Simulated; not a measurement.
# Charge state −1 of V_F (site 2) in K3LuF6 (P2_1/c), part 2 of 2

Wanted: the geometry of V_F (site 2) at charge −1 in K3LuF6 (P2_1/c), and the states that it brings. We take a cell of 60 host atoms with 1 F taken out.

Plane-wave PAW DFT, PBEsol; relaxation and single points of a defect supercell at fixed charge in a uniform background.

So far: The structure; Geometry, PBEsol.

## 3. Levels and charges at this geometry

Level of this step: plane-wave PAW DFT, PBEsol; single point of a charged defect supercell on the structure relaxed with PBEsol.

The relaxed structure is kept and the sampling changed to a 2×2×2 shifted mesh. This run also reports how far each state near the gap is spread.

The sampling is now a 2×2×2 shifted mesh.

Contents of qm1.point/input.yaml:

```yaml
crystal:
  checkpoint: "../qm1.relax.run"
  host: checkpoint
total_charge: -1
basis:
  ecutwfc: 420
  xc_grid: 2
hamiltonian:
  xc: pbesol
kpoints:
  mp_grid: { grid: [2, 2, 2], shift: [0.5, 0.5, 0.5] }
scf:
  occupations: { method: fermi_dirac, width: 0.01 }
  max_iter: 80
output:
  forces: true
  eigenvalues: true
  charged_corrections:
    epsilon: [2.05, 2.05, 2.03]
    static_epsilon: [[8.0, 0.0, -3.17], [0.0, 7.7, 0.0], [-3.17, 0.0, 16.17]]
    defect_position: [0.348102, 0.591137, 0.221663]
  eigenstates: { localisation: true }
  populations: true
  band_densities: [{ bands: [v1, v1] }, { bands: [c1, c1] }]
  write_density: true
  write_potential: true
  volumetric_format: npy
checkpoint:
  read: "../qm1.relax.run"
  write: "../qm1.point.run"
  compress: false
  write_wavefunctions: false
  write_every: 100000
```

Launch:

```
dft run input.yaml --threads 4 --pin off --max-ram 7536MiB --backend cpu --events-out ev --progress --plain --runs-dir out
```

Numbers of over 12 decimals in the logs are rounded to 6 here.

Log:

```text
[...]
crystal.checkpoint: the structure is that of <dir>, a `relax` run, at its step 7: its result, under pbesol at a charge of -1 e; 59 atoms read, 0 with a starting moment; crystal.structure_sha256 for this input is
Lu: projections on atomic orbitals take those of the free atom [Kr 4d10] 4f14 5s2 5p6 5d1 6s2, of charge +0.00 (hamiltonian.pseudopotentials.projection_atoms); the dataset's partial waves leave at most 5.1e-5 of an orbital's norm unspanned inside its sphere
[...]
Crystal: 59 atoms, lattice volume = 1085.110 Å³
Basis set: ecut = 420 eV, 21221 PW (Γ), exchange–correlation on 192×128×150 points (8 copies of the dense FFT grid, shifted against one another)
Bands: 338, of which v1, the nominal top of the filled ones, is band 279 counted from 1 (278 counted from 0)
Symmetry: 1 space group operations
[...]
k-points: 4 of 8 (time reversal used)
[...]
Stability of the state it starts from, as read at its close in the unpolarized treatment: not read negative (Ritz values of 1 − χ₀K, real part plus size of imaginary part, from 1.2 to 1.3, by its mixing steps under no symmetry)
[...]
iter 1 solved again at ethr=6.11e-7 eV; its pass at ethr=3.10e-3 eV (dr2=3.41e-3 eV) is discarded
[...]
SCF iter   7: F=-143059.453534 eV  HF=-143059.453534 eV  |F-HF|=4.75e-8  |Δ(HF+E_count)|=   1.78e-7  Δρ=1.82e-6  dr2=6.31e-8  ethr=1.79e-11  ⟨swp⟩=13.2  Hψ=11324  notcnv=0
SCF 1 converged in 7 iterations: F = -143059.453534 eV  dr2 = 6.31e-8
[...]
SCF converged after 7 iterations
Free energy (F): -143059.453534 eV
[...]
Internal energy: -143059.453534 eV  (E = F + TS)
E sigma→0 (E₀):  -143059.453534 eV
Fermi energy:    8.037460 eV
[...]
--- Forces (eV/Å), atoms counted from 1 ---
  atom   1  K     -0.00646513    -0.00561212    -0.00405560
  atom   2  K     -0.00022775     0.00385704     0.00072350
  [... 2 atoms left out ...]
  atom   5  K      0.00942472     0.01266079     0.00233870
  [... 1 atom left out ...]
  atom   7  K     -0.00795632    -0.00164344    -0.00535416
  [... 5 atoms left out ...]
  atom  13  K     -0.00401480    -0.00811792    -0.00805374
  [... 9 atoms left out ...]
  atom  23  Lu     0.00974928    -0.00641959     0.00600160
  [... 2 atoms left out ...]
  atom  26  F      0.00029867    -0.01342523     0.00207061
  [... 5 atoms left out ...]
  atom  32  F     -0.00690885     0.00361695    -0.01384285
  [... 1 atom left out ...]
  atom  34  F      0.00462949     0.00532047    -0.00042357
  [... 16 atoms left out ...]
  atom  51  F      0.00855809    -0.00512147     0.00422256
  [... 3 atoms left out ...]
  atom  55  F     -0.00229894    -0.00120056    -0.00489980
  [... 1 atom left out ...]
  atom  57  F      0.00127952     0.00503629    -0.00006084
  [... 2 atoms left out ...]
  max |Σ_I F_I| component: 8.37e-5 eV/Å
--- Charged-cell corrections in eV (Makov–Payne, q = -1.000 e, ε = [2.050, 2.050, 2.030] of the electrons, [[8.000, 0.000, -3.170], [0.000, 7.700, 0.000], [-3.170, 0.000, 16.170]] with the ions) ---
[...]
F Makov-Payne    = n/a  (the rows are of the electrons' constant alone; dft place-levels tells what screens the charge)
[...]
--- Band table (eV) ---
[...]
[... further k-points left out ...]
--- Löwdin populations: 59 sites ---
  site symbol       q [e]
     0      K      8.1894
     1      K      8.1615
  [... 2 atoms left out ...]
     4      K      8.3226
  [... 1 atom left out ...]
     6      K      8.3930
  [... 5 atoms left out ...]
    12      K      8.3479
  [... 9 atoms left out ...]
    22     Lu     24.0905
  [... 2 atoms left out ...]
    25      F      7.5880
  [... 5 atoms left out ...]
    31      F      7.5909
  [... 1 atom left out ...]
    33      F      7.5858
  [... 16 atoms left out ...]
    50      F      7.5828
  [... 3 atoms left out ...]
    54      F      7.5876
  [... 1 atom left out ...]
    56      F      7.5891
  [... 2 atoms left out ...]
  spilling = 0.003376 (of n_electrons = 558.000000)
--- Band densities, each state counted as filled ---
  window                                       electrons  max residual (eV)  cut levels
  bands: [v1, v1]                               2.000000             3.0e-9           0
  bands: [c1, c1]                               2.000000             2.8e-4           0
```

The job ended after 2.3 min (4 threads of Arm Neoverse V1, shared host; peak memory 5.8 GiB).

Under PBEsol at a 2×2×2 shifted mesh the largest force component on this structure is 0.04 eV/Å.

States next to the filling edge at the first k-point, on the run's own zero (eigenstates.tsv). The participation number counts the atoms that a state is spread over, of 59; bands count from 0.

```
spin  band  energy (eV)  occupation  participation  largest share on  share
both   273        2.284        2.00            6.3              Lu24   0.28
both   274        2.291        2.00            3.6              Lu20   0.47
both   275        2.299        2.00            2.6              Lu20   0.60
both   276        2.357        2.00            1.8              Lu23   0.73
both   277        2.385        2.00            1.8              Lu23   0.74
both   278        7.459        2.00            9.4              Lu23   0.24
both   279        8.563        0.00           46.2               F27   0.03
both   280        9.019        0.00           30.7              Lu23   0.09
both   281        9.506        0.00           18.0              Lu23   0.17
both   282        9.617        0.00           16.7              Lu23   0.19
both   283        9.848        0.00           33.7              Lu23   0.08
```

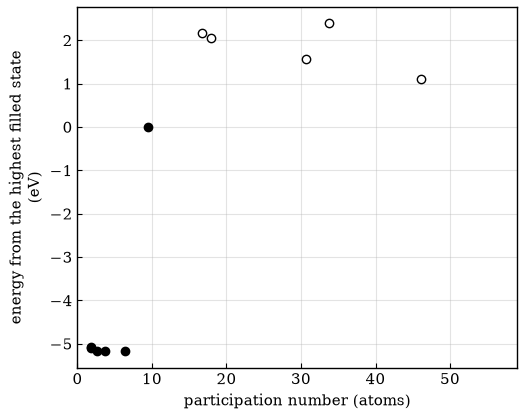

States next to the filling edge at the first k-point: energy against spread. Filled marks are occupied, open marks empty.

Under PBEsol at the first k-point of a 2×2×2 shifted mesh, the highest filled state is spread over 9 of 59 atoms, and the lowest empty one, 1.10 eV above it, is spread over 46 of 59 atoms.

Löwdin populations of the atoms near the centre, and their excess over far atoms of the same element, which can also hold differences between inequivalent host sites (the log counts sites from 0):

```csv
atom,distance from the centre (Å),electrons,excess
Lu23,2.19,24.091,0.268
K5,2.65,8.323,0.182
K7,2.72,8.393,0.253
K13,2.79,8.348,0.207
F55,3.19,7.588,0.003
F32,3.20,7.591,0.006
F34,3.20,7.586,0.001
F57,3.26,7.589,0.004
```

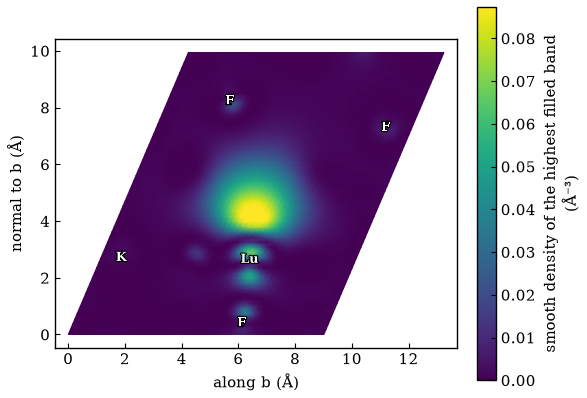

Smooth density of the highest filled band in the bc plane at fractional x = 0.348, through the centre, with atoms of K and Lu and F within 0.45 Å of it.

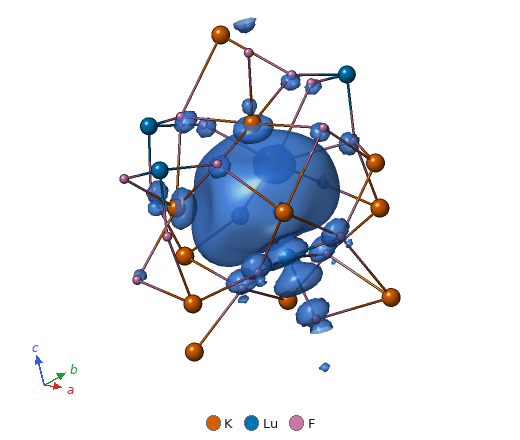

Surface of smooth density of the highest filled band = 0.008 Å⁻³, which holds about 70 % of the integral of its size. Atoms within 5.5 Å of the centre are drawn.

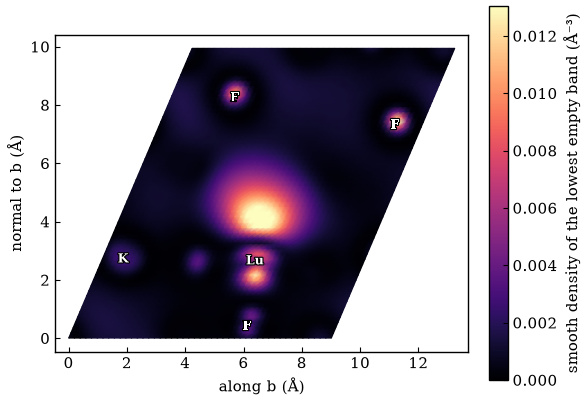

Smooth density of the lowest empty band in the bc plane at fractional x = 0.348, through the centre, with atoms of K and Lu and F within 0.45 Å of it.

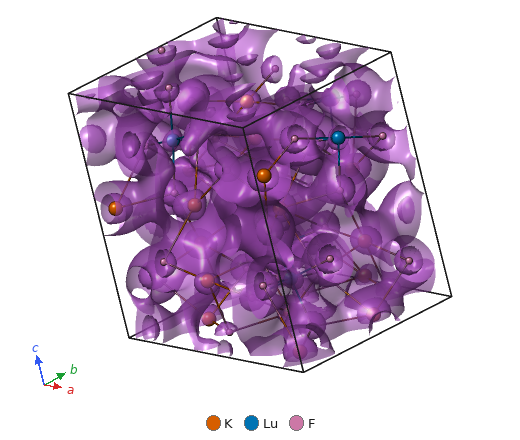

Surface of smooth density of the lowest empty band = 0.0019 Å⁻³, which holds about 70 % of the integral of its size. Bonds to atoms that aren't drawn are left out.

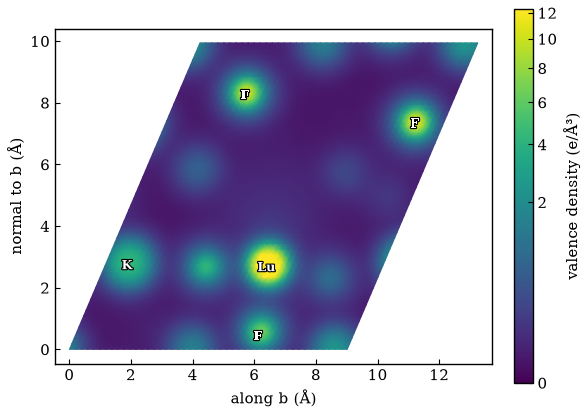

Valence density in the bc plane at fractional x = 0.348, through the centre, with atoms of K and Lu and F within 0.45 Å of it. It is the smooth field of the valence electrons, not physical close to the nuclei. The colour scale is stretched toward low values.

From the caveats of place-levels on the PBEsol run of this state at a 2×2×2 shifted mesh, each cut to its opening words:

- charge −1: it parts from the run at its places by a charge that spreads by about 1.4 Å along one vector (1.4 Å or more is wide), by its potential at epsilon [2.05, 2.05, [...]
- charge −1: its displacements don't fall off away from the defect: farther atoms stand 0.048 Å off the host's places

## 4. Outcome

| Quantity | Value |
| --- | --- |
| charge | −1 |
| total moment | none, the run has no spin polarisation |
| energy gained in the first finished relaxation of this state as set up | 0.74 eV, from the randomly displaced start |
| largest displacement from the ideal sites | 0.35 Å |
| atoms nearest to the centre | Lu 2.19, K 2.65, K 2.72, K 2.79, F 3.19, F 3.20, F 3.20 Å |
| correction by place-levels, image charge and alignment (PBEsol) | 0.27 eV |
| highest filled state at the first k-point | spread over 9 of 59 atoms |
| lowest empty state at the first k-point | 1.10 eV above it, spread over 46 of 59 atoms |

What this shows: At charge −1 the cell relaxes by 0.74 eV from its start (a figure that depends in part on that start) in its first finished relaxation; after the last one (PBEsol) atoms stand up to 0.35 Å from the ideal sites; at the first k-point the highest filled state is spread over 9 of 59 atoms and the lowest empty one lies 1.10 eV above it. place-levels (PBEsol) holds charge −1 at 0 μB, and puts (0/−1) at 5.52 eV above the valence top, with a gap of 5.65 eV. The energy fell by 0.736 eV from the randomly displaced start; against the sites as typed, F55 ends farthest off, by 0.35 Å, once the mean shift is taken out. Against a neutral run at the same places, place-levels reads the difference in charge as narrow (1.43 Å where it is widest against the cell, wide from 1.43 Å); the carrier so read can be that of either run. Keep in mind: PBEsol makes the gap too small and tends to spread out bound carriers; spin–orbit coupling, which can matter with heavy atoms, is left out.

[Logs are printed without paths, hosts, clocks, repeated set-up lines and the standing remarks that a program may print on its own settings, such as how far it seeks lower states.]

[Hosts, paths, dates, database ids (printed as entryN), source tags and the programs' standing remarks are cut or masked in the printed files.]

[A defect's name tells the site on which it was built; relaxed atoms can leave that site.]

[For some hosts the program warned that the k-mesh of the response run may be too coarse for force constants and the static dielectric constant; such warnings are not shown here.]
